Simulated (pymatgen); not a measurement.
# Ca₃GeO seen with X-rays and with neutrons

Ca₃GeO in the cubic space group Pm3̄m, a = 4.728 Å. The two patterns below are simulations from the same structure, for X-rays of 0.7749 Å and neutrons of 1.594 Å (without magnetic scattering). The axis Q = 4π sin θ/λ doesn’t depend on the wavelength, so lines of the same planes stand at the same place.

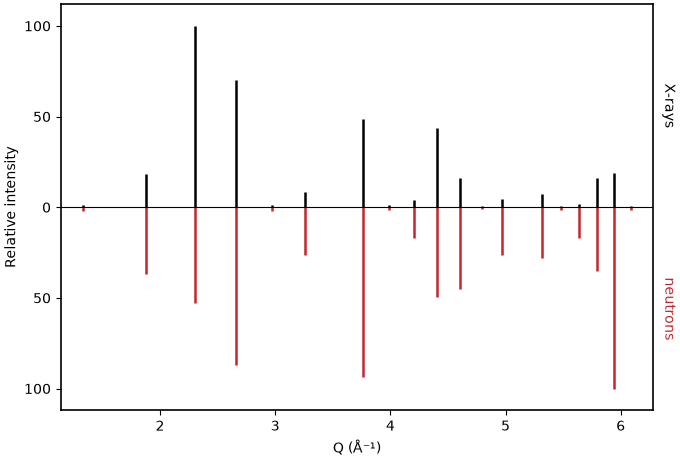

In the range that both cover, (111) (d = 2.730 Å) is the strongest line with X-rays and (420) (d = 1.057 Å) with neutrons. (420) goes from 19 % with X-rays to 100 % with neutrons. (111) goes from 100 % with X-rays to 53 % with neutrons. X-rays scatter from electrons, so Ge with 32 of them outweighs O with 8, and the atoms' scattering falls off towards high Q. Neutrons scatter from nuclei, without such a fall-off, and with scattering lengths that have nothing to do with the number of electrons: 8.2 fm for Ge, 4.7 fm for Ca and 5.8 fm for O. Both patterns are scaled to their strongest line in the range shown; lines under about 0.5 % are missing.

Run times and hardware (pymatgen, Ca3GeO), all on 1 thread of Arm Neoverse N1, shared host:

| run | wall time |
| --- | --- |
| X-ray powder pattern | 2 s |
| neutron powder pattern | 2 s |
